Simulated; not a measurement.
## Collinear magnetic orders of LaCo2P2

Aim: find out whether LaCo2P2 carries moments, and which collinear order costs least.

Program: an electronic-structure code. Level of theory: PBE; plane-wave spin-polarised DFT, collinear, default PAW files, self-consistent single point. Results are calculated unless marked as measured.

Experimental background.

“Co-existence of short- and long-range magnetic order in LaCo2P2” (2021, arxiv:2107.02560) quotes from earlier work for LaCo2P2, tetragonal ThCr2Si2-type (polycrystalline, earlier study): moment (ordered moment per Co, perpendicular to [001]) 0.44 ± 0.03 μB [Literature value from an earlier neutron study; in-plane direction not resolved by powder …].

In doubt: warnings of the run leave room for a lower electronic state (step 3), so energies may not be the lowest and differences between runs may mislead.

### Step 1. Set-up

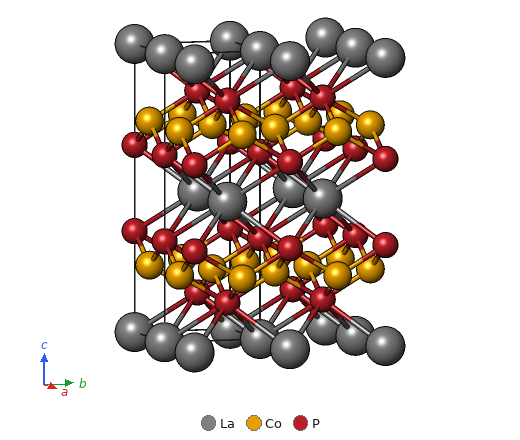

The starting structure, seen slightly off an axis (lanthanum grey, cobalt orange, phosphorus red). 2×2×1 cells are drawn. This picture shows the conventional cell, with its axes. Some periodic images of atoms are drawn too.

### Step 2. Start 1: ferro ++

The density is converged from the given moments; the state reached depends on that start.

All moments start parallel, the simplest order.

Contents of input.yaml:

```yaml
crystal:
  lattice:
    - [-1.9001893235, 1.9001893235, 5.5070500327]
    - [1.9001893235, -1.9001893235, 5.5070500327]
    - [1.9001893235, 1.9001893235, -5.5070500327]
  atoms:
    - { symbol: La, position: [0.0, 0.0, 0.0] }
    - { symbol: Co, position: [0.75, 0.25, 0.5], spin: 2.0 }
    - { symbol: Co, position: [0.25, 0.75, 0.5], spin: 2.0 }
    - { symbol: P, position: [0.35034909, 0.35034909, 0.0] }
    - { symbol: P, position: [0.64965091, 0.64965091, 0.0] }
magnetization:
  spin_polarized: true
kpoints:
  mp_grid: { grid: [14, 14, 14] }
hamiltonian:
  xc: pbe
scf:
  occupations: { method: fermi_dirac, width: 0.1 }
  lower_state_search: "off"
checkpoint:
  write: ground.run
  compress: false
  write_wavefunctions: false
  write_every: 100000
```

Command:

```bash
$ dft run input.yaml --threads 4 --pin off --max-ram 8192MiB --backend cpu --events-out ev --progress --plain --runs-dir out
```

Numbers of over 12 decimals in the logs are rounded to 6 here.

The program printed:

```text
basis.fft_grid_basis auto: the FFT boxes are laid along the combinations [[1, 0, 1], [0, 1, 1], [0, 0, 1]] of the cell's own vectors, 3.800, 3.800 and 6.128 Å long. The dense box has 27×27×45 points. Along the cell's own vectors, as sized, it would have 45×45×45, 2.78 times as many. Of the 16 symmetry operations that the crystal satisfies within crystal.symmetry.tolerance (time reversal apart; of a slab, those that k [...]
Engine: dft, aarch64-unknown-linux-gnu
Pseudopotentials: kind: paw
Pseudopotential: La, paw, valence charge 11, recommended cutoff 420 eV (normal), La.paw
Pseudopotential: Co, paw, valence charge 17, recommended cutoff 420 eV (normal), Co.paw
Pseudopotential: P, paw, valence charge 5, recommended cutoff 420 eV (normal), P.paw
Functional definition: PBE
  parameter kappa = 0.804
  parameter beta = 0.066725
  exchange = pbe_x(kappa = kappa, mu = beta*pi^2/3)
  correlation = pbe_c(beta = beta)
Crystal: 5 atoms, lattice volume = 79.538 Å³
Basis set: ecut = 420 eV, 1567 PW (Γ), FFT grids on a1+a3, a2+a3, a3
Bands: 36, of which v1, the nominal top of the filled ones, is band 28 counted from 1 (27 counted from 0)
Symmetry: 16 space group operations
Space group: I4/mmm (ITA 139), of the structure as read, at distance tolerance 4.3e-5 Å
Magnetic group: BNS 139.531 (UNI 1191), of the structure as read, at distance tolerance 4.3e-5 Å
k-points: 244 of 2744
Non-local potential: La, projectors of the file, l = 0: 3, l = 1: 2, l = 2: 2, l = 3: 3
Non-local potential: Co, projectors of the file, l = 0: 3, l = 1: 2, l = 2: 3, l = 3: 1
Non-local potential: P, projectors of the file, l = 0: 2, l = 1: 2, l = 2: 2
PAW form: soft (Blöchl's): semilocal exchange-correlation on the pseudo side does not see the compensation charge
PAW one-centre angular grid: La, 590 points (default); XC on 64 Gauss nodes
PAW one-centre angular grid: Co, 590 points (default); XC on 64 Gauss nodes
PAW one-centre angular grid: P, 110 points (default); XC on 64 Gauss nodes
Initial density: superposition of atomic densities (chi_scale 0.1, normalization cell, long waves kept (reshape's long-wave potential 0.01 eV rms))
Starting moments: Σ|m| = 4 μB on 2 of 5 sites
Initial wavefunctions: pseudopotential atomic-orbital guess
Functional: x = pbe(κ = 0.804, μ = 0.219515), c = pbe(β = 0.066725)
SCF iter   1: F=—  HF=-18020.175647 eV  |F-HF|=—  |Δ(HF+E_count)|=         —  Δρ=1.30e-1 (↑1.30e-1 ↓7.46e-2)  dr2=3.04e1  dr2_m=7.36e-1  M=2.686 μB ∫|m|=3.096 μB  β_m=0.30  ethr=3.10e-3  ⟨swp⟩=5.5  Hψ=69614  notcnv=0
preconditioner: auto → Kerker (q_TF=auto, 2.566 Å⁻¹)  [metal: Δε(μ)=0.000 eV  Ē_g=7.300 eV  σ=0.100 eV  W_gap=0.00  n_scr=24 (ndim 8)  ℏωp=25.3 eV  f_vac=0.000  D(μ)=6.71/eV (n_scr^D=78)]
spin=Collinear: Kerker preconditioning applied to the charge; magnetization (m = ρ↑ − ρ↓) channel mixes plain (no charge-response kernel on spin).
SCF iter   2: F=—  HF=-18019.422493 eV  |F-HF|=—  |Δ(HF+E_count)|=   7.53e-1  Δρ=1.23e-1 (↑2.14e-2 ↓1.23e-1)  dr2=1.03e1  dr2_m=2.48e0  M=1.818 μB ∫|m|=1.985 μB  β_m=0.30  ethr=3.10e-3  ⟨swp⟩=3.8  Hψ=47257  notcnv=0
SCF iter   3: F=—  HF=-18018.566798 eV  |F-HF|=—  |Δ(HF+E_count)|=   8.56e-1  Δρ=4.22e-2 (↑3.67e-2 ↓4.22e-2)  dr2=2.06e-1  dr2_m=1.07e0  M=1.800 μB ∫|m|=2.061 μB  β_m=0.30  ethr=3.10e-3  ⟨swp⟩=2.8  Hψ=33470  notcnv=0  defer=323
SCF iter   4: F=—  HF=-18018.653392 eV  |F-HF|=—  |Δ(HF+E_count)|=   8.66e-2  Δρ=3.33e-2 (↑3.26e-2 ↓3.33e-2)  dr2=8.84e-2  dr2_m=7.63e-1  M=1.670 μB ∫|m|=1.924 μB  β_m=0.30  ethr=3.74e-4  ⟨swp⟩=2.5  Hψ=30157  notcnv=0  defer=31
SCF iter   5: F=—  HF=-18018.753908 eV  |F-HF|=—  |Δ(HF+E_count)|=   1.01e-1  Δρ=3.28e-2 (↑2.20e-2 ↓3.28e-2)  dr2=1.06e-1  dr2_m=5.44e-1  M=1.577 μB ∫|m|=1.802 μB  β_m=0.30  ethr=1.61e-4  ⟨swp⟩=2.6  Hψ=35767  notcnv=0  defer=31
SCF iter   6: F=—  HF=-18018.769107 eV  |F-HF|=—  |Δ(HF+E_count)|=   1.52e-2  Δρ=2.41e-2 (↑2.15e-2 ↓2.41e-2)  dr2=9.54e-3  dr2_m=3.78e-1  M=1.487 μB ∫|m|=1.710 μB  β_m=0.30  ethr=1.61e-4  ⟨swp⟩=2.2  Hψ=24493  notcnv=0  defer=20
SCF iter   7: F=—  HF=-18018.798029 eV  |F-HF|=—  |Δ(HF+E_count)|=   2.89e-2  Δρ=2.34e-2 (↑2.34e-2 ↓1.47e-2)  dr2=5.27e-2  dr2_m=2.64e-1  M=1.410 μB ∫|m|=1.634 μB  β_m=0.30  ethr=1.73e-5  ⟨swp⟩=2.1  Hψ=32150  notcnv=0  defer=15
SCF iter   8: F=—  HF=-18018.816077 eV  |F-HF|=—  |Δ(HF+E_count)|=   1.80e-2  Δρ=1.89e-2 (↑1.89e-2 ↓1.34e-2)  dr2=2.22e-2  dr2_m=1.89e-1  M=1.349 μB ∫|m|=1.561 μB  β_m=0.30  ethr=1.73e-5  ⟨swp⟩=1.5  Hψ=22227  notcnv=0  defer=2
Mixer restart at iter 8: flushing history
spin-set hold released at iteration 8 (site moments contracting): the magnetisation degrees of freedom join the quasi-Newton model from the next iteration; the mixer history was flushed
SCF iter   9: F=—  HF=-18018.828081 eV  |F-HF|=—  |Δ(HF+E_count)|=   1.20e-2  Δρ=1.38e-2 (↑1.38e-2 ↓1.35e-2)  dr2=5.56e-4  dr2_m=1.35e-1  M=1.301 μB ∫|m|=1.499 μB  β_m=0.59  ethr=1.73e-5  ⟨swp⟩=1.5  Hψ=21495  notcnv=0
SCF iter  10: F=—  HF=-18018.907602 eV  |F-HF|=—  |Δ(HF+E_count)|=   7.95e-2  Δρ=2.22e-2 (↑2.22e-2 ↓9.99e-3)  dr2=6.34e-1  dr2_m=2.82e-2  M=1.099 μB ∫|m|=1.275 μB  β_m=0.65  ethr=1.01e-6  ⟨swp⟩=3.7  Hψ=53317  notcnv=0
SCF iter  11: F=—  HF=-18018.859488 eV  |F-HF|=—  |Δ(HF+E_count)|=   4.81e-2  Δρ=4.25e-3 (↑4.23e-3 ↓4.25e-3)  dr2=4.32e-2  dr2_m=2.75e-4  M=1.040 μB ∫|m|=1.155 μB  β_m=0.82  ethr=1.01e-6  ⟨swp⟩=3.9  Hψ=55490  notcnv=0
SCF iter  12: F=—  HF=-18018.857797 eV  |F-HF|=—  |Δ(HF+E_count)|=   1.69e-3  Δρ=2.17e-3 (↑1.81e-3 ↓2.17e-3)  dr2=1.00e-2  dr2_m=4.86e-5  M=1.036 μB ∫|m|=1.146 μB  β_m=0.91  ethr=1.01e-6  ⟨swp⟩=2.0  Hψ=32669  notcnv=0
SCF iter  13: F=—  HF=-18018.857057 eV  |F-HF|=—  |Δ(HF+E_count)|=   7.40e-4  Δρ=3.35e-4 (↑3.35e-4 ↓2.21e-4)  dr2=1.94e-4  dr2_m=5.52e-6  M=1.025 μB ∫|m|=1.132 μB  β_m=0.95  ethr=1.01e-6  ⟨swp⟩=2.0  Hψ=31779  notcnv=0
SCF iter  14: F=—  HF=-18018.857058 eV  |F-HF|=—  |Δ(HF+E_count)|=   1.48e-6  Δρ=2.21e-4 (↑2.21e-4 ↓1.35e-4)  dr2=8.24e-5  dr2_m=1.60e-6  M=1.024 μB ∫|m|=1.130 μB  β_m=0.85  ethr=3.54e-7  ⟨swp⟩=1.0  Hψ=17568  notcnv=0
SCF iter  15: F=—  HF=-18018.857048 eV  |F-HF|=—  |Δ(HF+E_count)|=   1.03e-5  Δρ=2.02e-5 (↑1.14e-5 ↓2.02e-5)  dr2=2.15e-7  dr2_m=1.40e-7  M=1.023 μB ∫|m|=1.129 μB  β_m=0.87  ethr=1.50e-7  ⟨swp⟩=2.1  Hψ=25980  notcnv=0
SCF iter  16: F=-18018.857048 eV  HF=-18018.857048 eV  |F-HF|=5.34e-8  |Δ(HF+E_count)|=   4.03e-8  Δρ=5.05e-6 (↑5.05e-6 ↓3.31e-6)  dr2=7.06e-8  dr2_m=3.13e-9  M=1.023 μB ∫|m|=1.128 μB  ethr=1.82e-10  ⟨swp⟩=3.7  Hψ=46969  notcnv=0
SCF 1 converged in 16 iterations: F = -18018.857048 eV  dr2 = 7.06e-8
  greatest PAW one-centre occupation: 1.001 electrons in one spin orbital (limit 2), on the Co atom at site 2 (counted from 0), in its partial waves of l = 1
SCF converged after 16 iterations
Magnetization: 1.0227 μB (28.0114 up, 26.9886 down)
Absolute magnetization: 1.1303 μB (∫|ρ↑−ρ↓|, with the PAW one-centre terms)
Spin contamination: 0.0493 ħ² per cell (⟨S²⟩ above its minimum at these occupations)
Per-site moments (μB) at R_I (Å): [(0.011575, 1.300405), (0.492034, 0.906779), (0.492034, 0.906779), (0.00722158, 0.906779), (0.00722158, 0.906779)]
Free energy (F): -18018.857048 eV
Harris-Foulkes:  -18018.857048 eV  (|F-HF|=5.34e-8)
Internal energy: -18018.741080 eV  (E = F + TS)
E sigma→0 (E₀):  -18018.799064 eV
Entropy (-TS):   -0.115968 eV (-23.194 meV/atom)
Fermi energy:    14.387258 eV
--- Per-component energies (eV) ---
  E_band       = -574.332728
  E_kinetic    = 1253.660053
  E_local      = -9142.265444  (includes V_loc(G=0)·N_el)
  E_nonlocal   = 1074.357523
  E_hartree    = 3994.788166
  E_xc         = -585.647815
  E_vxc        = -686.773837  (∫ρ·V_xc dr)
  E_paw        = -9589.294828  (= ΣΔE_a)
  E_vpaw       = -1062.914225  (= ΣTr[D̂ρ^β])
  E_aug_tail   = 0.000187  (compensation charges beyond the density's cutoff)
  E_ewald      = -5024.338922
  E_smearing   = -0.115968  (= −TS)
  E_closure    = 0.000000  (closes the sum)
  Σ components = -18018.857048   (vs F -18018.857048, Δ=0.00e0)
```

The job ended after 29 s (4 threads of Arm Neoverse V2, shared host; peak memory 1.1 GiB).

Site moment by atom:

| atom | site moment (μB) |
| --- | --- |
| La1 | 0.012 |
| Co2 | 0.492 |
| Co3 | 0.492 |
| P4 | 0.007 |
| P5 | 0.007 |

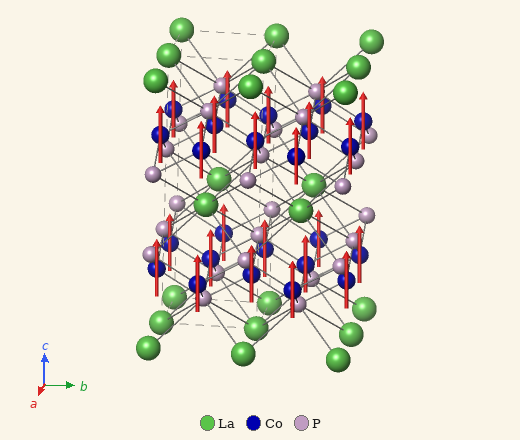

Site moment as arrows, the longest 0.492 μB. Up and down stand for the sign. Arrows give size and sign along the axis of quantisation, drawn up and down the page. 2×2×1 conventional cells are drawn. Some periodic images of atoms are drawn too.

The run ends ferromagnetic, with moments up to 0.492 μB.

### Step 3. Start 2: antiferro +−

Opposed moments come next; the k mesh has the same density, so that energies compare.

input.yaml, as its differences from that of step 2:

```diff
@@ -8,3 +8,3 @@
     - { symbol: Co, position: [0.75, 0.25, 0.5], spin: 2.0 }
-    - { symbol: Co, position: [0.25, 0.75, 0.5], spin: 2.0 }
+    - { symbol: Co, position: [0.25, 0.75, 0.5], spin: -2.0 }
     - { symbol: P, position: [0.35034909, 0.35034909, 0.0] }
```

The program printed:

```text
[...]
Crystal: 5 atoms, lattice volume = 79.538 Å³
Basis set: ecut = 420 eV, 1567 PW (Γ), FFT grids on a1+a3, a2+a3, a3
Bands: 36, of which v1, the nominal top of the filled ones, is band 28 counted from 1 (27 counted from 0)
Symmetry: 8 space group operations
[...]
k-points: 244 of 2744 (time reversal used)
[...]
Starting moments: Σ|m| = 4 μB on 2 of 5 sites
Starting magnetic order: antiferromagnet; an inversion exchanges its spin sublattices: spin-degenerate at every k-point
[...]
SCF iter   1: F=—  HF=-18020.386877 eV  |F-HF|=—  |Δ(HF+E_count)|=         —  Δρ=1.14e-1 (↑1.14e-1 ↓1.14e-1)  dr2=3.44e1  dr2_m=1.01e0  M=0.000 μB ∫|m|=2.885 μB  β_m=0.30  ethr=3.10e-3  ⟨swp⟩=5.6  Hψ=70141  notcnv=0
[...]
SCF iter  26: F=-18018.822820 eV  HF=-18018.822820 eV  |F-HF|=5.38e-10  |Δ(HF+E_count)|=  3.86e-10  Δρ=5.73e-7 (↑5.73e-7 ↓4.23e-7)  dr2=5.87e-10  dr2_m=8.49e-12  M=-0.000 μB ∫|m|=0.000 μB  ethr=1.32e-11  ⟨swp⟩=1.7  Hψ=39647  notcnv=0
WARN: the starting moments were not kept: the SCF closed with an absolute magnetisation of 8.0e-6 μB, where they sum to 4 μB in size (2 sites). That is at most 0.1 of that sum. Measured as dr2_m measures the in/out step, that magnetisation stands 6.3e-11 eV from none, at or under the dr2_threshold of 1.0e-7 eV: it is no larger than a step whose dr2_m would equal this threshold. The system may hold no moment; this SCF [...]
The SCF converged. Along the directions that its mixing steps explored, a Ritz value of the dielectric operator 1 − χ₀K read negative at each of the last 4 readings (its real part and the size of its imaginary part sum to between -0.38 and -0.38).
SCF 1 converged in 26 iterations: F = -18018.822820 eV  dr2 = 5.87e-10
[...]
No search for a lower state was made along the close's negative reading: the deck asks for none (scf.lower_state_search: off) (following: asked_to_warn; scf.lower_state_search in the input reference).
SCF converged after 26 iterations
Magnetization: -0.0000 μB (27.5000 up, 27.5000 down)
Absolute magnetization: 0.0000 μB (∫|ρ↑−ρ↓|, with the PAW one-centre terms)
[...]
Per-site moments (μB) at R_I (Å): [(-8.36147176542007e-9, 1.300405), (-3.578283385873668e-6, 0.906779), (2.9187835503630554e-6, 0.906779), (-3.49973856344713e-8, 0.906779), (-3.499738571925882e-8, 0.906779)]
Free energy (F): -18018.822820 eV
[...]
Internal energy: -18018.652190 eV  (E = F + TS)
E sigma→0 (E₀):  -18018.737505 eV
Entropy (-TS):   -0.170630 eV (-34.126 meV/atom)
Fermi energy:    14.419919 eV
[...]
```

Run time: 77 s. Hardware: 4 threads; peak memory 1.2 GiB.

The site moment vanishes on all atoms.

The run ends non-magnetic by the rule used here (no moment over 0.15 μB; the largest is 0.000), 6.85 meV an atom above the first run in free energy.

### Step 4. Run 3 (antiferro q=(0,0,1/2) +−−+)

Wavevectors q are in fractions of the reciprocal vectors of the first cell as typed.

This order needs a doubled cell of 10 atoms.

input.yaml, the sections that differ from step 3:

```yaml
crystal:
  lattice:
    - [-1.9001893235, 1.9001893235, 5.5070500327]
    - [1.9001893235, -1.9001893235, 5.5070500327]
    - [3.800378647, 3.800378647, -11.0141000654]
  atoms:
    - { symbol: La, position: [0.0, 0.0, 0.0] }
    - { symbol: La, position: [0.0, 0.0, 0.5] }
    - { symbol: Co, position: [0.75, 0.25, 0.25], spin: 2.0 }
    - { symbol: Co, position: [0.75, 0.25, 0.75], spin: -2.0 }
    - { symbol: Co, position: [0.25, 0.75, 0.25], spin: -2.0 }
    - { symbol: Co, position: [0.25, 0.75, 0.75], spin: 2.0 }
    - { symbol: P, position: [0.35034909, 0.35034909, 0.0] }
    - { symbol: P, position: [0.35034909, 0.35034909, 0.5] }
    - { symbol: P, position: [0.64965091, 0.64965091, 0.0] }
    - { symbol: P, position: [0.64965091, 0.64965091, 0.5] }
kpoints:
  mp_grid: { grid: [14, 14, 7] }
# magnetization, hamiltonian, scf, checkpoint: as in step 3
```

The program printed:

```text
[...]
Crystal: 10 atoms, lattice volume = 159.075 Å³
Basis set: ecut = 420 eV, 3111 PW (Γ), FFT grids on a1+a2+a3, a2, −a1+a2
Bands: 71, of which v1, the nominal top of the filled ones, is band 55 counted from 1 (54 counted from 0)
Symmetry: 8 space group operations
[...]
k-points: 228 of 1372
[...]
Starting moments: Σ|m| = 8 μB on 4 of 10 sites
[...]
Free energy (F): -36037.657089 eV
[...]
Internal energy: -36037.360762 eV  (E = F + TS)
E sigma→0 (E₀):  -36037.508925 eV
Entropy (-TS):   -0.296327 eV (-29.633 meV/atom)
Fermi energy:    14.415627 eV
[...]
[key lines of the parts left out:]
SCF converged after 20 iterations
Magnetization: 0.0000 μB (55.0000 up, 55.0000 down)
```

Wall time 82 s (4 threads); peak memory 2.7 GiB.

Site moment by atom:

```csv
atom,site moment (μB)
La1,0.000
La2,0.000
Co3,0.298
Co4,-0.298
Co5,-0.298
Co6,0.298
P7,0.000
P8,0.000
P9,0.000
P10,0.000
```

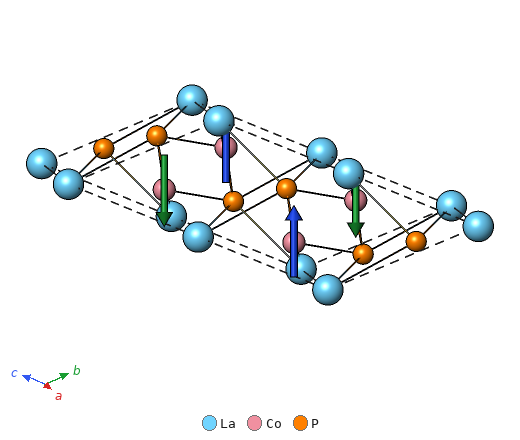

Site moment as arrows, the longest 0.298 μB. Up and down stand for the sign. Arrows give size and sign along the axis of quantisation, drawn up and down the page. The two directions have two colours. Bonds to atoms that aren't drawn are left out. Some periodic images of atoms are drawn too.

The run ends antiferromagnetic, with moments up to 0.298 μB, 5.70 meV an atom above the first run in free energy.

### Step 5. Run 4 (antiferro q=(0,0,1/2) +−+−)

A self-consistent run from these starting moments shows which magnetic state they lead to.

The cell is doubled to 10 atoms to hold this order.

input.yaml, as its differences from that of step 4:

```diff
@@ -10,4 +10,4 @@
     - { symbol: Co, position: [0.75, 0.25, 0.75], spin: -2.0 }
-    - { symbol: Co, position: [0.25, 0.75, 0.25], spin: -2.0 }
-    - { symbol: Co, position: [0.25, 0.75, 0.75], spin: 2.0 }
+    - { symbol: Co, position: [0.25, 0.75, 0.25], spin: 2.0 }
+    - { symbol: Co, position: [0.25, 0.75, 0.75], spin: -2.0 }
     - { symbol: P, position: [0.35034909, 0.35034909, 0.0] }
```

The program printed:

```text
[...]
Crystal: 10 atoms, lattice volume = 159.075 Å³
Basis set: ecut = 420 eV, 3111 PW (Γ), FFT grids on a1+a2+a3, a2, −a1+a2
Bands: 71, of which v1, the nominal top of the filled ones, is band 55 counted from 1 (54 counted from 0)
Symmetry: 8 space group operations
[...]
k-points: 228 of 1372
[...]
Starting moments: Σ|m| = 8 μB on 4 of 10 sites
[...]
Free energy (F): -36037.656352 eV
[...]
Internal energy: -36037.358935 eV  (E = F + TS)
E sigma→0 (E₀):  -36037.507643 eV
Entropy (-TS):   -0.297417 eV (-29.742 meV/atom)
Fermi energy:    14.416079 eV
[...]
[key lines of the parts left out:]
SCF converged after 20 iterations
Magnetization: 0.0000 μB (55.0000 up, 55.0000 down)
```

Wall time 83 s (4 threads); peak memory 2.7 GiB.

The run ends antiferromagnetic, with moments up to 0.292 μB, 5.77 meV an atom above the first run in free energy.

(Part 1 of 2 ends here.)

[Logs and program files are shortened in this print: banners, set-up blocks, solver, clock and traceback lines can be left out without a mark of their own.]

[Logs are printed without paths, hosts, clocks, repeated set-up lines and the standing remarks that a program may print on its own settings, such as how far it seeks lower states.]

[Hosts, paths, dates, database ids (printed as entryN), source tags and the programs' standing remarks are cut or masked in the printed files.]

[Where a cell is said to come from a database of computed structures, the database is the Materials Project.]
